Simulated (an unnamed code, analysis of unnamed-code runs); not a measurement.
## V_F (site 1) (+1) in a 54-atom cell of Ba2ZnF6 (I4/mmm)

Wanted: the geometry of V_F (site 1) at charge +1 in Ba2ZnF6 (I4/mmm), and the states that it brings. We take a cell of 54 host atoms with 1 F taken out.

Main program and level: unnamed code; plane-wave PAW DFT, PBEsol; relaxation and single points of a defect supercell at fixed charge in a uniform background.

### Step 1. The starting structure

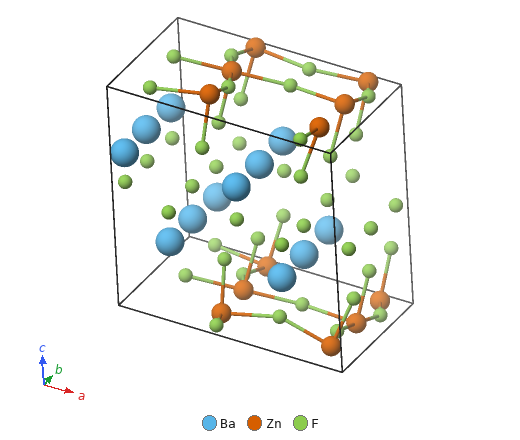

The starting structure, seen slightly off an axis (barium blue, zinc orange, fluorine green). Some periodic images of atoms are drawn too.

The cell holds 53 atoms: 12 Ba, 6 Zn and 35 F. Cell: a = 8.216 Å, b = 12.323 Å, c = 8.441 Å, α = 104.1°, β = 104.1°, γ = 90.0°. It derives from Ba2ZnF6 (space group I4/mmm). Nearest the centre at fractional (0.374, 0.416, 0.498): Ba1 at 2.57 Å, Ba11 at 2.58 Å, Ba10 at 2.58 Å, Ba37 at 2.59 Å, F4 at 2.90 Å, F42 at 2.90 Å, F13 at 2.90 Å, F33 at 2.90 Å. The cell carries charge +1.

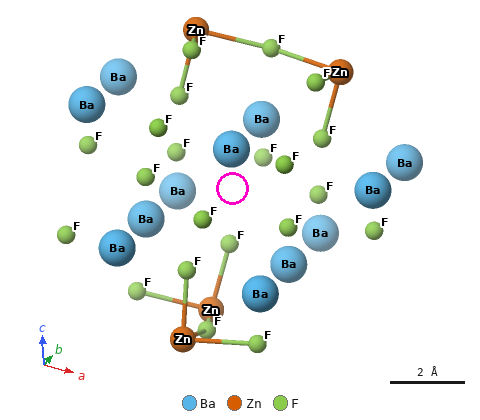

The atoms within 5 Å of the centre. A ring marks the centre wherever it is empty.

Screening for the image-charge correction: ε∞ = (2.72, 2.72, 2.66), ε0 = (22.51, 22.51, 20.31), from a response run on this crystal (DFPT, PBEsol) at that run's own cell.

The cell's shortest repeat is 8.2 Å. The defect is built on the structure that the defect-free cell relaxes to from random displacements, which lies below the symmetric one at these k-points.

### Step 2. Relaxing the atoms, PBEsol

Each atom starts 0.05 Å or so off its site in a random direction. Forces are taken at the zone centre alone. The cell holds 1 electron fewer than the neutral one, with a uniform background that keeps it neutral on the whole.

Contents of qp1.relax_smeared/input.yaml:

```yaml
crystal:
  lattice:
    - [0.0, -8.21559587, 0.0]
    - [12.32339381, 0.0, 0.0]
    - [-2.05389897, 2.05389897, 7.92570126]
  atoms:
    - { symbol: Ba, position: [0.42395473, 0.28272228, 0.69474323] }
    - { symbol: Ba, position: [0.07714702, 0.05167193, 0.30799799] }
    - { symbol: Zn, position: [0.25452557, 0.1666222, -0.00010647] }
    - { symbol: F, position: [0.2668996, 0.21041729, 0.23666752] }
    - { symbol: F, position: [0.22267827, 0.12136423, 0.75998073] }
    - { symbol: F, position: [0.28542775, -0.00079468, 0.00690804] }
    - { symbol: F, position: [0.12389019, 0.25236777, 0.51293648] }
    - { symbol: F, position: [0.37592177, 0.0823624, 0.49175507] }
    - { symbol: F, position: [-0.01222451, 0.15887785, -0.04889434] }
    - { symbol: Ba, position: [0.42386805, 0.61534048, 0.6966615] }
    - { symbol: Ba, position: [0.07279649, 0.38424565, 0.30552644] }
    - { symbol: Zn, position: [0.24713371, 0.50122883, -0.00195162] }
    - { symbol: F, position: [0.31161117, 0.54081328, 0.24074714] }
    - { symbol: F, position: [0.18718903, 0.46601067, 0.75567711] }
    - { symbol: F, position: [0.28476724, 0.33353257, -0.00979315] }
    - { symbol: F, position: [0.12547869, 0.58405018, 0.4977165] }
    - { symbol: F, position: [-0.00024535, 0.46449229, 0.0005078] }
    - { symbol: Ba, position: [0.4261571, 0.94962831, 0.69704093] }
    - { symbol: Ba, position: [0.07730203, 0.71731847, 0.30222717] }
    - { symbol: Zn, position: [0.24932545, 0.83206423, 0.00174033] }
    - { symbol: F, position: [0.32202855, 0.86815471, 0.24432917] }
    - { symbol: F, position: [0.18300761, 0.79323606, 0.7589177] }
    - { symbol: F, position: [0.19318314, 0.66708574, 0.00055415] }
    - { symbol: F, position: [0.12431915, 0.91564597, 0.49929388] }
    - { symbol: F, position: [0.37666453, 0.75042183, 0.50330202] }
    - { symbol: F, position: [0.00359752, 0.87000903, 0.01275485] }
    - { symbol: Ba, position: [0.91802041, 0.28488575, 0.69845747] }
    - { symbol: Ba, position: [0.57844666, 0.04710239, 0.29926834] }
    - { symbol: Zn, position: [0.74539291, 0.16661704, -0.00031576] }
    - { symbol: F, position: [0.84782175, 0.20118279, 0.23755999] }
    - { symbol: F, position: [0.66031691, 0.13279489, 0.75895019] }
    - { symbol: F, position: [0.71318561, -0.0033177, -0.0129484] }
    - { symbol: F, position: [0.62233623, 0.24824337, 0.48638889] }
    - { symbol: F, position: [0.87673651, 0.08439743, 0.5096113] }
    - { symbol: F, position: [0.51508751, 0.17600776, 0.06031722] }
    - { symbol: Ba, position: [0.92345722, 0.61585519, 0.69486812] }
    - { symbol: Ba, position: [0.57067472, 0.38536594, 0.29582898] }
    - { symbol: Zn, position: [0.75174999, 0.50167545, 0.00126451] }
    - { symbol: F, position: [0.80886557, 0.54329649, 0.24400094] }
    - { symbol: F, position: [0.68837906, 0.45883582, 0.75796678] }
    - { symbol: F, position: [0.71804816, 0.33576938, 0.00638044] }
    - { symbol: F, position: [0.62283689, 0.58290754, 0.49883997] }
    - { symbol: F, position: [0.86997494, 0.41615303, 0.4977314] }
    - { symbol: F, position: [0.49993032, 0.5332278, -0.00025274] }
    - { symbol: Ba, position: [0.92763981, 0.94781225, 0.70127805] }
    - { symbol: Ba, position: [0.57672162, 0.71776247, 0.3042902] }
    - { symbol: Zn, position: [0.75234437, 0.83165452, -0.00089764] }
    - { symbol: F, position: [0.80137653, 0.87540197, 0.2416708] }
    - { symbol: F, position: [0.69923223, 0.7879788, 0.7568153] }
    - { symbol: F, position: [0.80646433, 0.66671515, 0.00248241] }
    - { symbol: F, position: [0.62995315, 0.91741003, 0.50558753] }
    - { symbol: F, position: [0.87585913, 0.75022853, 0.49913601] }
    - { symbol: F, position: [0.49869596, 0.79923431, -0.00942876] }
  host:
    repeats: [1, 1, 1]
    atoms:
      - { symbol: Ba, position: [0.42395473, 0.28272228, 0.69474323] }
      - { symbol: Ba, position: [0.07714702, 0.05167193, 0.30799799] }
      # ... 52 more atoms of the perfect host
total_charge: 1
basis:
  ecutwfc: 420
  xc_grid: 2
hamiltonian:
  xc: pbesol
  pseudopotentials: { kind: paw, paw: { folder: soft_1 }, xc_functional: pbe }
kpoints:
  mp_grid: { grid: [1, 1, 1] }
scf:
  occupations: { method: fermi_dirac, width: 0.01 }
  max_iter: 60
output:
  forces: true
  charged_corrections:
    epsilon: [2.72, 2.72, 2.66]
    static_epsilon: [22.51, 22.51, 20.31]
    defect_position: [0.374047, 0.415912, 0.497908]
relax:
  f_tol: 0.01
  max_steps: 80
  random_displacement: { amplitude: 0.05, seed: 4675 }
checkpoint:
  write: "../qp1.relax_smeared.run"
  compress: false
  write_wavefunctions: true
  write_every: 100000
```

Launch:

```bash
> dft run input.yaml --threads 4 --pin off --max-ram 11304MiB --backend cpu --events-out ev --progress --plain --runs-dir out
```

Numbers of over 12 decimals in the logs are rounded to 6 here.

Output:

```text
[... repeated set-up lines and file paths are left out, and long positions are rounded to six places ...]
Engine: dft, aarch64-unknown-linux-gnu
Pseudopotentials: kind: paw
Pseudopotential: Ba, paw, valence charge 10, recommended cutoff 420 eV (normal), soft_1/Ba.paw
Pseudopotential: Zn, paw, valence charge 12, recommended cutoff 420 eV (normal), soft_1/Zn.paw
Pseudopotential: F, paw, valence charge 7, recommended cutoff 420 eV (normal), soft_1/F.paw
Functional definition: PBEsol
  exchange = pbesol_x
  correlation = pbesol_c
Crystal: 53 atoms, lattice volume = 802.430 Å³
Basis set: ecut = 420 eV, 15695 PW (Γ), exchange–correlation on 120×180×120 points (8 copies of the dense FFT grid, shifted against one another)
Bands: 271, of which v1, the nominal top of the filled ones, is band 218 counted from 1 (217 counted from 0)
Symmetry: 1 space group operations
k-points: 1
Non-local potential: Ba, projectors of the file, l = 0: 3, l = 1: 2, l = 2: 2, l = 3: 2
Non-local potential: Zn, projectors of the file, l = 0: 2, l = 1: 2, l = 2: 3, l = 3: 1
Non-local potential: F, projectors of the file, l = 0: 2, l = 1: 2, l = 2: 1
PAW form: soft (Blöchl's): semilocal exchange-correlation on the pseudo side does not see the compensation charge
PAW frozen core: Ba, regenerated for the run's functional, and the local potential with it (the file was generated under x = pbe(κ = 0.804, μ = 0.219515), c = pbe(β = 0.066725))
PAW frozen core: Zn, regenerated for the run's functional, and the local potential with it (the file was generated under x = pbe(κ = 0.804, μ = 0.219515), c = pbe(β = 0.066725))
PAW frozen core: F, regenerated for the run's functional, and the local potential with it (the file was generated under x = pbe(κ = 0.804, μ = 0.219515), c = pbe(β = 0.066725))
PAW one-centre angular grid: Ba, 194 points (default); XC on 64 Gauss nodes
PAW one-centre angular grid: Zn, 590 points (default); XC on 64 Gauss nodes
PAW one-centre angular grid: F, 110 points (default); XC on 64 Gauss nodes
Initial density: superposition of atomic densities (chi_scale 0.1, normalization cell, long waves kept (reshape's long-wave potential 0.40 eV rms))
Initial wavefunctions: pseudopotential atomic-orbital guess
Functional: x = pbesol(κ = 0.804, μ = 0.123457), c = pbesol(β = 0.046)
SCF iter   1: F=—  HF=-118200.153161 eV  |F-HF|=—  |Δ(HF+E_count)|=         —  Δρ=1.76e-1  dr2=2.05e2  ethr=3.10e-3  ⟨swp⟩=8.0  Hψ=1358  notcnv=0  defer=43
preconditioner: auto → Resta (q_TF=auto, 2.465 Å⁻¹)  ε∞=5.0  [insulator: Δε(μ)=0.914 eV  Ē_g=13.249 eV  σ=0.010 eV  W_gap=1.00  n_scr=198 (ndim 8)  ℏωp=26.6 eV  f_vac=0.000  D(μ)=0.00/eV (n_scr^D=0)  ε∞_Penn≈5.0]
SCF iter   2: F=—  HF=-118148.269460 eV  |F-HF|=—  |Δ(HF+E_count)|=    5.19e1  Δρ=3.11e-2  dr2=1.57e1  ethr=3.10e-3  ⟨swp⟩=4.0  Hψ=676  notcnv=0  defer=46
SCF iter   3: F=—  HF=-118143.230869 eV  |F-HF|=—  |Δ(HF+E_count)|=    5.04e0  Δρ=1.89e-2  dr2=5.66e0  ethr=3.10e-3  ⟨swp⟩=4.0  Hψ=464  notcnv=0  defer=44
SCF iter   4: F=—  HF=-118141.610580 eV  |F-HF|=—  |Δ(HF+E_count)|=    1.62e0  Δρ=1.37e-2  dr2=1.33e0  ethr=1.30e-3  ⟨swp⟩=4.0  Hψ=421  notcnv=0  defer=44
SCF iter   5: F=—  HF=-118141.234199 eV  |F-HF|=—  |Δ(HF+E_count)|=   3.76e-1  Δρ=3.48e-3  dr2=2.03e-1  ethr=3.05e-4  ⟨swp⟩=9.0  Hψ=786  notcnv=0  defer=45
SCF iter   6: F=—  HF=-118141.185143 eV  |F-HF|=—  |Δ(HF+E_count)|=   4.91e-2  Δρ=1.81e-3  dr2=2.20e-2  ethr=4.65e-5  ⟨swp⟩=7.0  Hψ=436  notcnv=0  defer=46
SCF iter   7: F=—  HF=-118141.185051 eV  |F-HF|=—  |Δ(HF+E_count)|=   9.24e-5  Δρ=9.87e-4  dr2=6.12e-3  ethr=5.05e-6  ⟨swp⟩=7.0  Hψ=541  notcnv=0  defer=45
SCF iter   8: F=—  HF=-118141.185035 eV  |F-HF|=—  |Δ(HF+E_count)|=   1.55e-5  Δρ=3.74e-4  dr2=9.36e-4  ethr=1.40e-6  ⟨swp⟩=2.0  Hψ=409  notcnv=0  defer=44
SCF iter   9: F=—  HF=-118141.185663 eV  |F-HF|=—  |Δ(HF+E_count)|=   6.28e-4  Δρ=1.36e-4  dr2=1.36e-4  ethr=2.15e-7  ⟨swp⟩=2.0  Hψ=415  notcnv=0  defer=44
SCF iter  10: F=—  HF=-118141.185641 eV  |F-HF|=—  |Δ(HF+E_count)|=   2.22e-5  Δρ=5.82e-5  dr2=2.57e-5  ethr=3.11e-8  ⟨swp⟩=2.0  Hψ=399  notcnv=0  defer=44
SCF iter  11: F=—  HF=-118141.185643 eV  |F-HF|=—  |Δ(HF+E_count)|=   1.65e-6  Δρ=2.64e-5  dr2=5.87e-6  ethr=5.89e-9  ⟨swp⟩=2.0  Hψ=431  notcnv=0  defer=44
SCF iter  12: F=-118141.185643 eV  HF=-118141.185643 eV  |F-HF|=8.64e-8  |Δ(HF+E_count)|=   8.18e-7  Δρ=5.04e-6  dr2=3.50e-7  ethr=5.73e-10  ⟨swp⟩=4.0  Hψ=844  notcnv=0
SCF 1 converged in 12 iterations: F = -118141.185643 eV  dr2 = 3.50e-7
  greatest PAW one-centre occupation: 0.995 electrons in one spin orbital (limit 2), on the Zn atom at site 37 (counted from 0), in its partial waves of l = 2
relax step   1: F+E_penalty+E_count = -118141.18564348 eV  Δ(F+E_penalty+E_count) = +0.000e0 eV  max|allowed force component| = 1.273e0 eV/Å  Δτ_max = 0.0000 Å  (12 SCF iters, dr2 threshold 2.50e-6 eV, accepted)
[... the SCF cycles and remarks between the steps are left out from here to the last step ...]
relax step   2: F+E_penalty+E_count = -118141.87196228 eV  Δ(F+E_penalty+E_count) = -6.863e-1 eV  max|allowed force component| = 8.179e-1 eV/Å  Δτ_max = 0.1949 Å  (7 SCF iters, dr2 threshold 1.00e-4 eV, accepted)
relax step   3: F+E_penalty+E_count = -118142.19658395 eV  Δ(F+E_penalty+E_count) = -3.246e-1 eV  max|allowed force component| = 5.189e-1 eV/Å  Δτ_max = 0.2000 Å  (7 SCF iters, dr2 threshold 4.18e-5 eV, accepted)
relax step   4: F+E_penalty+E_count = -118142.32340068 eV  Δ(F+E_penalty+E_count) = -1.268e-1 eV  max|allowed force component| = 2.125e-1 eV/Å  Δτ_max = 0.2000 Å  (7 SCF iters, dr2 threshold 1.00e-4 eV, accepted)
relax step   5: F+E_penalty+E_count = -118142.37216039 eV  Δ(F+E_penalty+E_count) = -4.876e-2 eV  max|allowed force component| = 7.681e-2 eV/Å  Δτ_max = 0.2000 Å  (7 SCF iters, dr2 threshold 7.58e-6 eV, accepted)
relax step   6: F+E_penalty+E_count = -118142.40782683 eV  Δ(F+E_penalty+E_count) = -3.567e-2 eV  max|allowed force component| = 3.230e-2 eV/Å  Δτ_max = 0.1864 Å  (8 SCF iters, dr2 threshold 7.71e-7 eV, accepted)
relax step   7: F+E_penalty+E_count = -118142.40534909 eV  Δ(F+E_penalty+E_count) = +2.478e-3 eV  max|allowed force component| = 9.319e-2 eV/Å  Δτ_max = 0.1508 Å  (9 SCF iters, dr2 threshold 1.36e-7 eV, rejected (line search))
relax step   8: F+E_penalty+E_count = -118142.41481727 eV  Δ(F+E_penalty+E_count) = -6.990e-3 eV  max|allowed force component| = 1.467e-2 eV/Å  Δτ_max = 0.0754 Å  (8 SCF iters, accepted)
relax step   9: F+E_penalty+E_count = -118142.41278787 eV  Δ(F+E_penalty+E_count) = +2.029e-3 eV  max|allowed force component| = 9.227e-2 eV/Å  Δτ_max = 0.0644 Å  (8 SCF iters, rejected (line search))
relax step  10: F+E_penalty+E_count = -118142.41591811 eV  Δ(F+E_penalty+E_count) = -1.101e-3 eV  max|allowed force component| = 2.429e-3 eV/Å  Δτ_max = 0.0276 Å  (7 SCF iters, accepted)
relax step  11: F+E_penalty+E_count = -118142.41596907 eV  Δ(F+E_penalty+E_count) = -5.096e-5 eV  max|allowed force component| = 1.228e-2 eV/Å  Δτ_max = 0.0179 Å  (7 SCF iters, accepted)
SCF iter   1: F=—  HF=-118142.415288 eV  |F-HF|=—  |Δ(HF+E_count)|=         —  Δρ=2.67e-4  dr2=3.14e-4  ethr=5.41e-7  ⟨swp⟩=4.0  Hψ=651  notcnv=0  defer=49
SCF iter   2: F=—  HF=-118142.415216 eV  |F-HF|=—  |Δ(HF+E_count)|=   7.23e-5  Δρ=1.21e-4  dr2=7.00e-5  ethr=7.20e-8  ⟨swp⟩=2.0  Hψ=517  notcnv=0  defer=49
SCF iter   3: F=—  HF=-118142.416045 eV  |F-HF|=—  |Δ(HF+E_count)|=   8.29e-4  Δρ=2.48e-5  dr2=3.41e-6  ethr=1.61e-8  ⟨swp⟩=2.0  Hψ=427  notcnv=0  defer=49
SCF iter   4: F=—  HF=-118142.416044 eV  |F-HF|=—  |Δ(HF+E_count)|=   3.32e-7  Δρ=1.17e-5  dr2=7.44e-7  ethr=7.83e-10  ⟨swp⟩=2.0  Hψ=413  notcnv=0  defer=49
SCF iter   5: F=—  HF=-118142.416044 eV  |F-HF|=—  |Δ(HF+E_count)|=   6.22e-8  Δρ=3.98e-6  dr2=1.14e-7  ethr=1.71e-10  ⟨swp⟩=2.0  Hψ=403  notcnv=0  defer=49
SCF iter   6: F=-118142.416044 eV  HF=-118142.416044 eV  |F-HF|=3.34e-8  |Δ(HF+E_count)|=   1.18e-8  Δρ=2.32e-6  dr2=2.57e-8  ethr=2.29e-11  ⟨swp⟩=4.0  Hψ=730  notcnv=0
SCF 12 converged in 6 iterations: F = -118142.416044 eV  dr2 = 2.57e-8
relax step  12: F+E_penalty+E_count = -118142.41604436 eV  Δ(F+E_penalty+E_count) = -7.529e-5 eV  max|allowed force component| = 3.814e-3 eV/Å  Δτ_max = 0.0041 Å  (6 SCF iters, accepted)
NSCF: frozen V_eff on 1 k-points
the band table was solved once a step of the walk had ended and its energy, with any forces and stress, was formed, with the checks that follow a solve (1138 applications of the Hamiltonian). They found nothing against the state; [...]
SCF converged after 6 iterations
Free energy (F): -118142.416044 eV
Harris-Foulkes:  -118142.416044 eV  (|F-HF|=3.34e-8)
Internal energy: -118142.416044 eV  (E = F + TS)
E sigma→0 (E₀):  -118142.416044 eV
Fermi energy:    7.941856 eV
--- Per-component energies (eV) ---
  E_band       = -899.873392
  E_kinetic    = 9698.805888
  E_local      = -37569.069490  (includes V_loc(G=0)·N_el)
  E_nonlocal   = 9169.268338
  E_hartree    = 14342.789805
  E_xc         = -5483.900945
  E_vxc        = -5277.920165  (∫ρ·V_xc dr)
  E_paw        = -79435.531414  (= ΣΔE_a)
  E_vpaw       = -5606.562769  (= ΣTr[D̂ρ^β])
  E_aug_tail   = 0.022799  (compensation charges beyond the density's cutoff)
  E_ewald      = -28872.887905
  E_core_change = 8.086879  (= ΣΔE_core)
  E_smearing   = -0.000000  (= −TS)
  E_closure    = 0.000000  (closes the sum)
  E_deformation_potential = 16.188612  (in the stress; not in F)
  Σ components = -118142.416044   (vs F -118142.416044, Δ=0.00e0)
--- Forces (eV/Å), atoms counted from 1 ---
  atom   1  Ba     0.00278339    -0.00018518     0.00146158
  atom   2  Ba    -0.00182315     0.00036014    -0.00122173
  [... 1 atom left out ...]
  atom   4  F     -0.00095298    -0.00032360    -0.00044232
  [... 5 atoms left out ...]
  atom  10  Ba    -0.00018052     0.00102696    -0.00104305
  atom  11  Ba     0.00302187     0.00053120     0.00129133
  [... 1 atom left out ...]
  atom  13  F     -0.00106367     0.00012907    -0.00012972
  atom  14  F     -0.00125003     0.00033801     0.00039783
  [... 18 atoms left out ...]
  atom  33  F     -0.00145496     0.00004404     0.00021393
  [... 3 atoms left out ...]
  atom  37  Ba     0.00381486    -0.00090674     0.00066659
  [... 2 atoms left out ...]
  atom  40  F     -0.00154481     0.00004920    -0.00052831
  [... 1 atom left out ...]
  atom  42  F     -0.00068713    -0.00020821    -0.00168262
  [... 11 atoms left out ...]
  max |Σ_I F_I| component: 2.60e-5 eV/Å
--- Charged-cell corrections in eV (Makov–Payne, q = +1.000 e, ε = [22.510, 22.510, 20.310]) ---
  F (periodic)     = -118142.416044  (uncorrected; the corrections below are reported, never added to it)
  E_corr1          = +0.096712  (monopole, q²α_M/2ε̄L, of the cell on which ε is isotropic)
  F Makov-Payne    = -118142.319332  (F + E_corr1; no measured alignment; for a localised charge, not one spread in a band: unchecked)
  no potential alignment in this run, which stands beside a crystal: run the host's input off dft write-host-input, and read the two finished runs by dft place-levels (neither reads a slab, a wire or a sheet, whose cell leaves a vacuum)
--- Band table (eV) ---
  k-point 0: bands = ["-18.6351", "-18.4999", "-18.4364", "-18.4316", [... 263 left out ...] "15.2549", "15.2745", "15.3120", "15.3295"]
--- Relaxed structure (12 steps of the walk, 10 accepted, 0 SCFs on fresh bases) ---
  F+E_penalty+E_count = -118142.41604436 eV   max|allowed force component| = 3.814e-3 eV/Å
  atoms:
    - { symbol: Ba, position: [0.423650, 0.273117, 0.711461] }
    - { symbol: Ba, position: [0.077570, 0.048607, 0.301652] }
    [... 1 atom left out ...]
    - { symbol: F, position: [0.307085, 0.247960, 0.245625] }
    [... 5 atoms left out ...]
    - { symbol: Ba, position: [0.432344, 0.629658, 0.717925] }
    - { symbol: Ba, position: [0.060445, 0.382775, 0.298085] }
    [... 1 atom left out ...]
    - { symbol: F, position: [0.273984, 0.518128, 0.228118] }
    - { symbol: F, position: [0.251788, 0.461822, 0.749918] }
    [... 18 atoms left out ...]
    - { symbol: F, position: [0.611835, 0.255999, 0.495930] }
    [... 3 atoms left out ...]
    - { symbol: Ba, position: [0.584645, 0.382364, 0.288098] }
    [... 2 atoms left out ...]
    - { symbol: F, position: [0.632051, 0.454927, 0.755207] }
    [... 1 atom left out ...]
    - { symbol: F, position: [0.612657, 0.575001, 0.495496] }
    [... 11 atoms left out ...]
```

It took 72 s on 4 threads of Arm Neoverse V1, shared host; peak memory 1.1 GiB; 4.5 min of CPU time.

[end of part 1 of 2]

[Logs are printed without paths, hosts, clocks, repeated set-up lines and the standing remarks that a program may print on its own settings, such as how far it seeks lower states.]

[Hosts, paths, dates, database ids (printed as entryN), source tags and the programs' standing remarks are cut or masked in the printed files.]

[A defect's name tells the site on which it was built; relaxed atoms can leave that site.]

[For some hosts the program warned that the k-mesh of the response run may be too coarse for force constants and the static dielectric constant; such warnings are not shown here.]
